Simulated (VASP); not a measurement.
# Gap, carriers and strain in ZnO, part 8 of 10

Aim: the gap of ZnO, the masses at its band edges and their response to strain. The start is a cell from a database of measured crystal structures.

VASP 6.6.1, plane waves and PAW; the level of theory is named at each step.

So far, least gap on mesh and path (eV): step 3 (bands on a dense mesh) 0.787; step 8 (bands on the mesh of the strain series) 0.787; step 10 (bands of the strained cell, strain hydrostatic -0.5 %) 0.809; step 12 (bands of the strained cell, strain hydrostatic 0.5 %) 0.765; step 16 (bands of the strained cell, strain along x 0.5 %) 0.777.

## (17) Strained cell, atoms relaxed

Level of this step: PBE; plane waves and PAW (Zn, O) (VASP).

File INCAR:

```
SYSTEM = ZnO
PREC = Accurate
ENCUT = 520
EDIFF = 1E-06
NELM = 100
ISMEAR = 0
SIGMA = 0.02
LREAL = .FALSE.
ALGO = Normal
GGA = PE
NBANDS = 24
LORBIT = 11
LWAVE = .FALSE.
LCHARG = .FALSE.
KPAR = 4
IBRION = 2
NSW = 30
ISIF = 2
EDIFFG = -0.003
```

File POSCAR:

```
ZnO
1.0
    3.2493080000      0.0000000000      0.0000000000
   -1.6246540000      2.7999130850      0.0000000000
    0.0000000000      0.0000000000      5.2057090000
Zn O
2 2
Direct
    0.3333330000      0.6666670000      0.4989739082
    0.6666670000      0.3333330000      0.9989739082
    0.6666670000      0.3333330000      0.3800360918
    0.3333330000      0.6666670000      0.8800360918
```

File KPOINTS:

```
Automatic mesh
0
Gamma
10 10 6
0 0 0
```

Potentials, in the order of the species: Zn and O (PBE family, release 64).

Command:

```sh
> mpirun -np 4 vasp_std
```

The log of the run:

```text
[... set-up lines as in an earlier step ...]
 entering main loop
       N       E                     dE             d eps       ncg     rms          rms(c)
DAV:   1     0.282726505299E+03    0.28273E+03   -0.18646E+04  6040   0.219E+03
DAV:   2     0.621158312415E+01   -0.27651E+03   -0.26196E+03  6496   0.421E+02
DAV:   3    -0.206509672239E+02   -0.26863E+02   -0.26663E+02  6808   0.139E+02
DAV:   4    -0.210530951443E+02   -0.40213E+00   -0.40195E+00  6808   0.179E+01
[...]
DAV:  12    -0.178087647228E+02   -0.56290E-04   -0.81245E-05  7040   0.118E-01    0.308E-02
DAV:  13    -0.178087600526E+02    0.46702E-05   -0.22332E-05  7984   0.999E-02    0.107E-02
DAV:  14    -0.178087593485E+02    0.70408E-06   -0.93459E-06  6848   0.377E-02
   1 F= -.17808759E+02 E0= -.17808759E+02  d E =-.178088E+02
[...]
2 F= -.17809059E+02 E0= -.17809059E+02  d E =-.299170E-03
[...]
3 F= -.17809071E+02 E0= -.17809071E+02  d E =-.311330E-03
[...]
4 F= -.17809070E+02 E0= -.17809070E+02  d E =-.311056E-03
[...]
5 F= -.17809073E+02 E0= -.17809073E+02  d E =-.294624E-05
 trial-energy change:   -0.000003  1 .order   -0.000003   -0.000005   -0.000001
 step:   1.4441(harm=  1.4441)  dis= 0.00030  next Energy=   -17.809074 (dE=-0.314E-05)
 reached required accuracy - stopping structural energy minimisation
```

It took 45 s on 4 MPI ranks of Intel Xeon Platinum 8259CL at 2.50GHz (Skylake/Cascade Lake), shared host; peak memory 1 GiB.

Parts of OUTCAR (step 17):

```text
  Total        1.9208857      2.0182149      2.0990809      0.0000000      0.0000000      0.0000000
  in kB       64.9825548     68.2751532     71.0108074      0.0000000      0.0000000      0.0000000
  external PRESSURE =      68.0895052 kB  Pullay stress =       0.0000000 kB

 POSITION                                       TOTAL-FORCE (eV/Angst)
 -----------------------------------------------------------------------------------
     -0.00000      1.86421      2.59931         0.000000      0.002154      0.000616
      1.62466      0.93571      5.20217         0.000000     -0.002154      0.000616
      1.62466      0.93607      1.97656         0.000000     -0.000805     -0.000616
     -0.00000      1.86384      4.57941        -0.000000      0.000805     -0.000616
 -----------------------------------------------------------------------------------
    total drift:                                0.000000      0.000001     -0.002421

  FREE ENERGIE OF THE ION-ELECTRON SYSTEM (eV)
  ---------------------------------------------------
  free  energy   TOTEN  =       -17.8090733512 eV

  energy  without entropy=      -17.8090733512  energy(sigma->0) =      -17.80907335

[... 2 parts as in an earlier step ...]

[... 2 further parts left out ...]
[key lines of the parts left out:]
E-fermi :   1.3668
```

## (18) Bands of the strained cell

INCAR: that of step 17 with these lines changed.

```diff
@@ -10,3 +10,3 @@
 GGA = PE
-NBANDS = 24
+NBANDS = 32
 LORBIT = 11
@@ -15,5 +15,2 @@
 KPAR = 4
-IBRION = 2
-NSW = 30
 ISIF = 2
-EDIFFG = -0.003
```

File POSCAR:

```
ZnO
1.0
    3.2493080000      0.0000000000      0.0000000000
   -1.6246540000      2.7999130850      0.0000000000
    0.0000000000      0.0000000000      5.2057090000
Zn O
2 2
Direct
    0.3329039541      0.6658089083      0.4993199889
    0.6670960459      0.3341910917      0.9993199889
    0.6671614517      0.3343219033      0.3796900111
    0.3328385483      0.6656780967      0.8796900111
```

KPOINTS is that of step 17.

File KPOINTS_OPT:

```
Line mode
16
Line-mode
Reciprocal
  0.00000000   0.00000000   0.00000000 GAMMA
  0.66834595  -0.33417297   0.00000000 X

  0.66834595  -0.33417297   0.00000000 X
  0.50000000   0.00000000   0.00000000 S

  0.50000000   0.00000000   0.00000000 S
  0.50000000   0.00000000   0.50000000 R

  0.50000000   0.00000000   0.50000000 R
  0.66834595  -0.33417297   0.50000000 A

  0.66834595  -0.33417297   0.50000000 A
  0.00000000   0.00000000   0.50000000 Z

  0.00000000   0.00000000   0.50000000 Z
  0.00000000   0.00000000   0.00000000 GAMMA

  0.00000000   0.00000000   0.00000000 GAMMA
  0.00000000   0.50000000   0.00000000 Y

  0.00000000   0.50000000   0.00000000 Y
  0.33165405   0.33417297   0.00000000 X1

  0.33165405   0.33417297   0.00000000 X1
  0.33165405   0.33417297   0.50000000 A1

  0.33165405   0.33417297   0.50000000 A1
  0.00000000   0.50000000   0.50000000 T

  0.00000000   0.50000000   0.50000000 T
  0.00000000   0.50000000   0.00000000 Y

  0.00000000   0.00000000   0.50000000 Z
  0.00000000   0.50000000   0.50000000 T
```

Command:

```sh
> mpirun -np 4 vasp_std
```

The log of the run:

```text
[... set-up lines as in an earlier step ...]
 entering main loop
       N       E                     dE             d eps       ncg     rms          rms(c)
DAV:   1     0.304778535594E+03    0.30478E+03   -0.17000E+04  8320   0.164E+03
DAV:   2     0.130247673653E+02   -0.29175E+03   -0.26446E+03  7960   0.380E+02
DAV:   3    -0.204440590982E+02   -0.33469E+02   -0.32957E+02  9584   0.120E+02
DAV:   4    -0.210534828510E+02   -0.60942E+00   -0.60891E+00  8656   0.170E+01
[...]
DAV:  13    -0.178090750379E+02   -0.40526E-05   -0.28331E-05  9232   0.951E-02    0.126E-02
DAV:  14    -0.178090736035E+02    0.14343E-05   -0.10152E-05  9336   0.238E-02    0.144E-03
DAV:  15    -0.178090734526E+02    0.15091E-06   -0.42828E-07  5216   0.460E-03
   1 F= -.17809073E+02 E0= -.17809073E+02  d E =-.285720E-33
 Start KPOINTS_OPT (optional k-point list driver)
k-point batch [1-124\192]
       N       E                     dE             ncg
DAV:   1     0.211147886838E+05   -0.10758E+06     8280
DAV:   2    -0.144720853540E+05   -0.35587E+05     8000
DAV:   3    -0.184569253647E+05   -0.39848E+04     9544
DAV:   4    -0.185319736891E+05   -0.75048E+02     8512
DAV:   5    -0.185322191899E+05   -0.24550E+00     9496
DAV:   6    -0.185322205567E+05   -0.13669E-02     8544
DAV:   7    -0.185322205677E+05   -0.11011E-04     8368
DAV:   8    -0.185322205680E+05   -0.23435E-06     5752
k-point batch [125-192\192]
       N       E                     dE             ncg
DAV:   1     0.513187411546E+05   -0.79960E+05     4624
DAV:   2     0.320003498405E+05   -0.19318E+05     4376
DAV:   3     0.298528758341E+05   -0.21475E+04     5224
DAV:   4     0.298139106402E+05   -0.38965E+02     4624
DAV:   5     0.298137861386E+05   -0.12450E+00     5208
DAV:   6     0.298137854209E+05   -0.71772E-03     4600
DAV:   7     0.298137854149E+05   -0.59294E-05     4560
DAV:   8     0.298137854148E+05   -0.11650E-06     3016
```

Wall time 51 s (4 MPI ranks); peak memory 1.5 GiB; 3.4 min of CPU time.

OUTCAR, selected parts (step 18):

```text
  Total        1.9169870      2.0143973      2.0956957      0.0000000      0.0000000      0.0000000
  in kB       64.8506637     68.1460051     70.8962854      0.0000000      0.0000000      0.0000000
  external PRESSURE =      67.9643181 kB  Pullay stress =       0.0000000 kB

 POSITION                                       TOTAL-FORCE (eV/Angst)
 -----------------------------------------------------------------------------------
     -0.00000      1.86421      2.59931        -0.000000      0.002192      0.000534
      1.62466      0.93571      5.20217         0.000000     -0.002192      0.000534
      1.62466      0.93607      1.97656         0.000000     -0.000750     -0.000534
     -0.00000      1.86384      4.57941        -0.000000      0.000750     -0.000534
 -----------------------------------------------------------------------------------
    total drift:                                0.000000      0.000001     -0.001890

  FREE ENERGIE OF THE ION-ELECTRON SYSTEM (eV)
  ---------------------------------------------------
  free  energy   TOTEN  =       -17.8090734526 eV

  energy  without entropy=      -17.8090734526  energy(sigma->0) =      -17.80907345

[... 2 parts as in an earlier step ...]

[... 1 further part left out ...]
[key lines of the parts left out:]
E-fermi :   1.4215
```

Electronic bands along the path, in eV, zero at the valence-band top; v1 is the highest filled band, c1 the lowest empty one:

```tsv
point	v4	v3	v2	v1	c1	c2	c3
Γ	-0.79	-0.09	-0.01	0.00	0.79	5.22	8.24
X	-3.53	-1.94	-1.92	-1.76	7.69	7.71	7.72
S	-2.84	-2.28	-1.30	-0.85	5.79	6.87	7.61
R	-1.52	-1.52	-1.38	-1.38	5.71	5.71	8.44
A	-2.72	-2.72	-1.25	-1.25	7.99	7.99	8.03
Z	-0.41	-0.41	-0.39	-0.39	3.46	3.46	10.10
Γ	-0.79	-0.09	-0.01	0.00	0.79	5.22	8.24
Y	-2.84	-2.31	-1.28	-0.87	5.77	6.85	7.60
X1	-3.53	-1.94	-1.92	-1.76	7.69	7.71	7.72
A1	-2.72	-2.72	-1.25	-1.25	7.99	7.99	8.03
T	-1.55	-1.55	-1.37	-1.37	5.71	5.71	8.46
Y	-2.84	-2.31	-1.28	-0.87	5.77	6.85	7.60
jump to Z	-0.41	-0.41	-0.39	-0.39	3.46	3.46	10.10
T	-1.55	-1.55	-1.37	-1.37	5.71	5.71	8.46
```

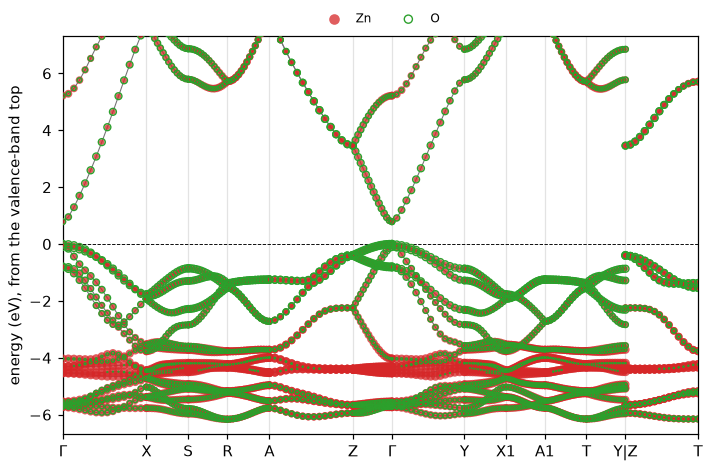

Electronic bands along the path; dots are coloured as in the legend, and their area grows with the weight.

For the least gap on mesh and path, step 8 gave 0.787 eV; this run, with strain along y -0.5 %, gives 0.786 eV.

## (19) Strained cell, atoms relaxed

INCAR: that of step 18 with these lines changed.

```diff
@@ -10,3 +10,3 @@
 GGA = PE
-NBANDS = 32
+NBANDS = 24
 LORBIT = 11
@@ -15,2 +15,5 @@
 KPAR = 4
+IBRION = 2
+NSW = 30
 ISIF = 2
+EDIFFG = -0.003
```

File POSCAR:

```
ZnO
1.0
    3.2493080000      0.0000000000      0.0000000000
   -1.6246540000      2.8280529150      0.0000000000
    0.0000000000      0.0000000000      5.2057090000
Zn O
2 2
Direct
    0.3333330000      0.6666670000      0.4989739082
    0.6666670000      0.3333330000      0.9989739082
    0.6666670000      0.3333330000      0.3800360918
    0.3333330000      0.6666670000      0.8800360918
```

KPOINTS is that of step 18.

Command:

```sh
> mpirun -np 4 vasp_std
```

The log of the run:

```text
[... set-up lines as in an earlier step ...]
 entering main loop
       N       E                     dE             d eps       ncg     rms          rms(c)
DAV:   1     0.284895970019E+03    0.28490E+03   -0.18615E+04  5984   0.218E+03
DAV:   2     0.649676688889E+01   -0.27840E+03   -0.26424E+03  6536   0.424E+02
DAV:   3    -0.206554160776E+02   -0.27152E+02   -0.26953E+02  6800   0.139E+02
DAV:   4    -0.210695787136E+02   -0.41416E+00   -0.41393E+00  6864   0.182E+01
[...]
DAV:  13    -0.178264467875E+02    0.30332E-05   -0.18056E-05  7816   0.849E-02    0.114E-02
DAV:  14    -0.178264455801E+02    0.12074E-05   -0.82531E-06  6944   0.354E-02    0.426E-03
DAV:  15    -0.178264450709E+02    0.50923E-06   -0.12353E-06  4016   0.114E-02
   1 F= -.17826445E+02 E0= -.17826445E+02  d E =-.178264E+02
[...]
2 F= -.17826704E+02 E0= -.17826704E+02  d E =-.259107E-03
[...]
3 F= -.17826720E+02 E0= -.17826720E+02  d E =-.275395E-03
[...]
4 F= -.17826720E+02 E0= -.17826720E+02  d E =-.274961E-03
[...]
5 F= -.17826722E+02 E0= -.17826722E+02  d E =-.213850E-05
 trial-energy change:   -0.000002  1 .order   -0.000002   -0.000003   -0.000001
 step:   1.5036(harm=  1.5036)  dis= 0.00027  next Energy=   -17.826722 (dE=-0.239E-05)
 reached required accuracy - stopping structural energy minimisation
```

The job ended after 46 s (4 MPI ranks; peak memory 1 GiB).

From OUTCAR (step 19):

```text
  Total        1.5237151      1.4198830      1.7565959      0.0000000      0.0000000      0.0000000
  in kB       51.0335823     47.5559474     58.8334263      0.0000000      0.0000000      0.0000000
  external PRESSURE =      52.4743187 kB  Pullay stress =       0.0000000 kB

 POSITION                                       TOTAL-FORCE (eV/Angst)
 -----------------------------------------------------------------------------------
     -0.00000      1.88772      2.59584         0.000000     -0.002237     -0.000451
      1.62466      0.94034      5.19869        -0.000000      0.002237     -0.000451
      1.62466      0.93995      1.98004        -0.000000      0.000875      0.000451
     -0.00000      1.88810      4.58289         0.000000     -0.000875      0.000451
 -----------------------------------------------------------------------------------
    total drift:                                0.000000      0.000000     -0.002606

  FREE ENERGIE OF THE ION-ELECTRON SYSTEM (eV)
  ---------------------------------------------------
  free  energy   TOTEN  =       -17.8267221701 eV

  energy  without entropy=      -17.8267221701  energy(sigma->0) =      -17.82672217

[... 2 parts as in an earlier step ...]

[... 2 further parts left out ...]
[key lines of the parts left out:]
E-fermi :   1.2856
```

## (20) Bands of the strained cell

INCAR: that of step 19 with these lines changed.

```diff
@@ -10,3 +10,3 @@
 GGA = PE
-NBANDS = 24
+NBANDS = 32
 LORBIT = 11
@@ -15,5 +15,2 @@
 KPAR = 4
-IBRION = 2
-NSW = 30
 ISIF = 2
-EDIFFG = -0.003
```

File POSCAR:

```
ZnO
1.0
    3.2493080000      0.0000000000      0.0000000000
   -1.6246540000      2.8280529150      0.0000000000
    0.0000000000      0.0000000000      5.2057090000
Zn O
2 2
Direct
    0.3337477505      0.6674965010      0.4986515916
    0.6662522495      0.3325034990      0.9986515916
    0.6661834138      0.3323658275      0.3803584084
    0.3338165862      0.6676341725      0.8803584084
```

KPOINTS is that of step 19.

File KPOINTS_OPT:

```
Line mode
16
Line-mode
Reciprocal
  0.00000000   0.00000000   0.00000000 GAMMA
 -0.66501245   0.33250622   0.00000000 X

 -0.66501245   0.33250622   0.00000000 X
 -0.50000000   0.00000000   0.00000000 S

 -0.50000000   0.00000000   0.00000000 S
 -0.50000000   0.00000000   0.50000000 R

 -0.50000000   0.00000000   0.50000000 R
 -0.66501245   0.33250622   0.50000000 A

 -0.66501245   0.33250622   0.50000000 A
  0.00000000   0.00000000   0.50000000 Z

  0.00000000   0.00000000   0.50000000 Z
  0.00000000   0.00000000   0.00000000 GAMMA

  0.00000000   0.00000000   0.00000000 GAMMA
  0.00000000  -0.50000000   0.00000000 Y

  0.00000000  -0.50000000   0.00000000 Y
 -0.33498755  -0.33250622   0.00000000 X1

 -0.33498755  -0.33250622   0.00000000 X1
 -0.33498755  -0.33250622   0.50000000 A1

 -0.33498755  -0.33250622   0.50000000 A1
  0.00000000  -0.50000000   0.50000000 T

  0.00000000  -0.50000000   0.50000000 T
  0.00000000  -0.50000000   0.00000000 Y

  0.00000000   0.00000000   0.50000000 Z
  0.00000000  -0.50000000   0.50000000 T
```

Command:

```sh
> mpirun -np 4 vasp_std
```

The log of the run:

```text
[... set-up lines as in an earlier step ...]
 entering main loop
       N       E                     dE             d eps       ncg     rms          rms(c)
DAV:   1     0.308175506819E+03    0.30818E+03   -0.16920E+04  8312   0.163E+03
DAV:   2     0.135457037176E+02   -0.29463E+03   -0.26737E+03  7992   0.382E+02
DAV:   3    -0.204482668670E+02   -0.33994E+02   -0.33468E+02  9544   0.122E+02
DAV:   4    -0.210698242157E+02   -0.62156E+00   -0.62107E+00  8624   0.172E+01
[...]
DAV:  13    -0.178267237546E+02   -0.46292E-05   -0.29568E-05  9136   0.960E-02    0.126E-02
DAV:  14    -0.178267224106E+02    0.13440E-05   -0.10564E-05  9248   0.240E-02    0.147E-03
DAV:  15    -0.178267222598E+02    0.15074E-06   -0.41141E-07  5448   0.450E-03
   1 F= -.17826722E+02 E0= -.17826722E+02  d E =-.922230E-28
 Start KPOINTS_OPT (optional k-point list driver)
k-point batch [1-124\192]
       N       E                     dE             ncg
DAV:   1     0.209802048634E+05   -0.10704E+06     8280
DAV:   2    -0.146629924502E+05   -0.35643E+05     7968
DAV:   3    -0.187079902349E+05   -0.40450E+04     9536
DAV:   4    -0.187853911066E+05   -0.77401E+02     8568
DAV:   5    -0.187856461549E+05   -0.25505E+00     9504
DAV:   6    -0.187856475754E+05   -0.14205E-02     8512
DAV:   7    -0.187856475869E+05   -0.11497E-04     8296
DAV:   8    -0.187856475872E+05   -0.24313E-06     5784
k-point batch [125-192\192]
       N       E                     dE             ncg
DAV:   1     0.521600960591E+05   -0.77776E+05     4584
DAV:   2     0.327078681041E+05   -0.19452E+05     4384
DAV:   3     0.305257122869E+05   -0.21822E+04     5248
DAV:   4     0.304856788498E+05   -0.40033E+02     4624
DAV:   5     0.304855508171E+05   -0.12803E+00     5200
DAV:   6     0.304855500823E+05   -0.73482E-03     4624
DAV:   7     0.304855500762E+05   -0.60392E-05     4600
DAV:   8     0.304855500761E+05   -0.12514E-06     2992
```

Wall time 52 s (4 MPI ranks); peak memory 1.4 GiB.

From OUTCAR (step 20):

```text
  Total        1.5182730      1.4144461      1.7509355      0.0000000      0.0000000      0.0000000
  in kB       50.8513119     47.3738500     58.6438431      0.0000000      0.0000000      0.0000000
  external PRESSURE =      52.2896683 kB  Pullay stress =       0.0000000 kB

 POSITION                                       TOTAL-FORCE (eV/Angst)
 -----------------------------------------------------------------------------------
     -0.00000      1.88772      2.59584        -0.000000     -0.002272     -0.000366
      1.62466      0.94034      5.19869         0.000000      0.002272     -0.000366
      1.62466      0.93995      1.98004         0.000000      0.000838      0.000366
     -0.00000      1.88810      4.58289        -0.000000     -0.000838      0.000366
 -----------------------------------------------------------------------------------
    total drift:                                0.000000      0.000000     -0.003118

  FREE ENERGIE OF THE ION-ELECTRON SYSTEM (eV)
  ---------------------------------------------------
  free  energy   TOTEN  =       -17.8267222598 eV

  energy  without entropy=      -17.8267222598  energy(sigma->0) =      -17.82672226

[... 2 parts as in an earlier step ...]

[... 1 further part left out ...]
[key lines of the parts left out:]
E-fermi :   1.3109
```

The run ends at a pressure of 5.23 GPa, with forces up to 0.0023 eV/Å.

[end of part 8 of 10]

[Lines on the potential files, build, host, timing and source positions are cut from VASP's logs without a mark.]

[Logs are printed without paths, hosts, clocks, repeated set-up lines and the standing remarks that a program may print on its own settings, such as how far it seeks lower states.]

[Hosts, paths, dates, database ids (printed as entryN), source tags and the programs' standing remarks are cut or masked in the printed files.]

[In band tables of VASP the shares of atoms and orbitals are scaled to a sum of 1 inside the atoms' spheres.]
